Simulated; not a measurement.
# LiCl: the best doping with holes

LiCl, hexagonal, space group P6₃mc (No. 186), a = 3.800 Å and c = 6.038 Å, at 600 K. Bands from the unnamed code (LDA, 18 × 18 × 10 k-points) were interpolated to a fine mesh. The Boltzmann equation is solved for rigid bands with a constant relaxation time τ.

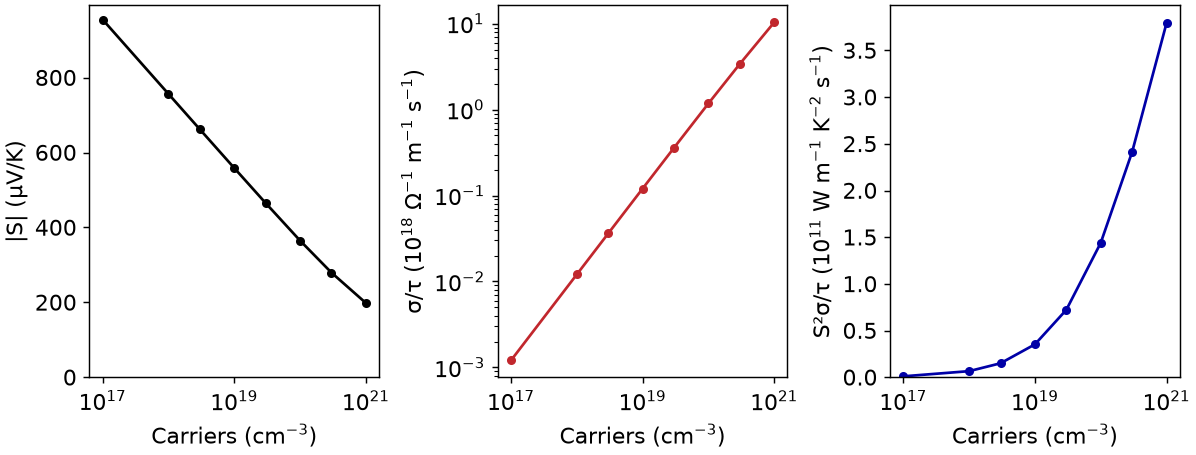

|S| falls with doping while the conductivity rises, so their combination S²σ has a best doping. Here S²σ/τ still rises at 10²¹ cm⁻³, the heaviest doping shown, where |S| is 198 µV/K. To turn this into a power factor one needs τ, which these bands don't give: with τ = 10 fs it would be 38 µW cm⁻¹ K⁻². A crystal with so wide a gap can hardly be doped like this; the curves show what its bands alone would give. LiCl normally takes another structure (Fm3̄m).

Unless a measurement is named, the values are calculated.

Wall times in the study that this comes from, which may hold more runs than are used here (unnamed code, LDA, LiCl, 4 atoms, k-mesh 6×6×4, cutoff 420 eV), all on 4 threads of Arm Neoverse N1, shared host:

| run | dense mesh | wall time |
| --- | --- | --- |
| SCF | – | 1.1 s |
| relaxation of atoms | – | 2.3 s |
| SCF, dense-mesh levels and bands, from a saved state | 18×18×10 | 12 s |
| SCF and states at listed k-points, from a saved state | – | 5.9 s |
